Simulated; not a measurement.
# LuF₃: conductivity and thermopower by direction

LuF₃ (space group P3̄m1, No. 164); a = 3.799 Å and c = 4.211 Å. The plot compares the c axis with directions perpendicular to it, at 300 K. The bands were computed in the unnamed code with r²SCAN on 18 × 18 × 12 k-points. The Boltzmann equation is solved for rigid bands with a constant relaxation time τ. The cell was relaxed with LDA.

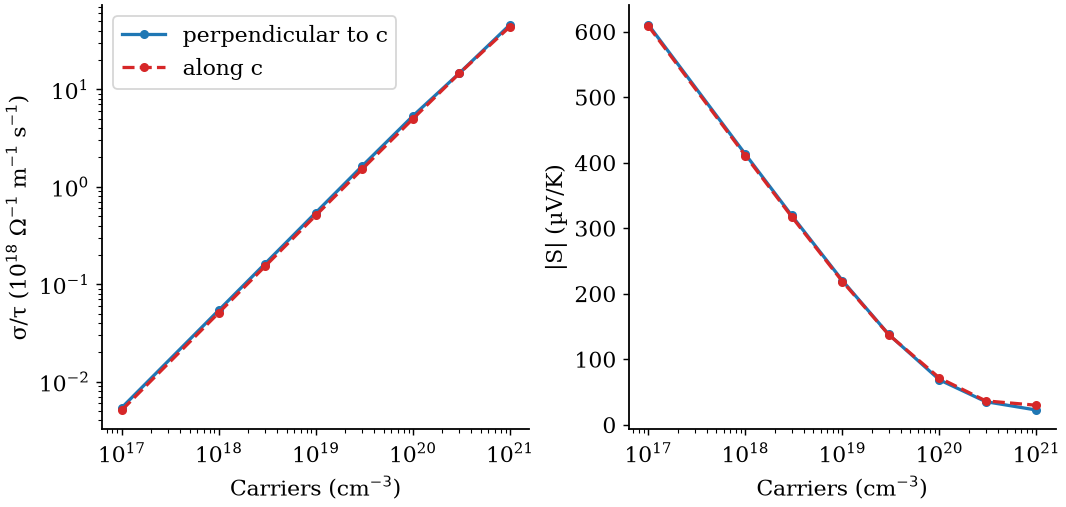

At 10²⁰ electrons per cm³ σ/τ is nearly the same in both directions, while |S| differs by 3 µV/K (69 perpendicular to c, 72 along it). The ratio is that of σ/τ; a relaxation time that depends on direction would change it. A crystal with so wide a gap can hardly be doped like this; the curves show what its bands alone would give. The structure is taken as given: this run doesn't tell whether it is the form that the compound takes at room conditions.

Measured cost of this study's runs, whether or not they are used above (unnamed code, r2SCAN, LuF3, 4 atoms, k-mesh 9×9×6, cutoff 500 eV), all on 2 threads of Arm Neoverse V2, shared host:

| run | dense mesh | wall time |
| --- | --- | --- |
| SCF | – | 5.8 s |
| SCF, dense-mesh levels and bands, from a saved state | 18×18×12 | 20 s |
| SCF and states at listed k-points, from a saved state | – | 12 s |
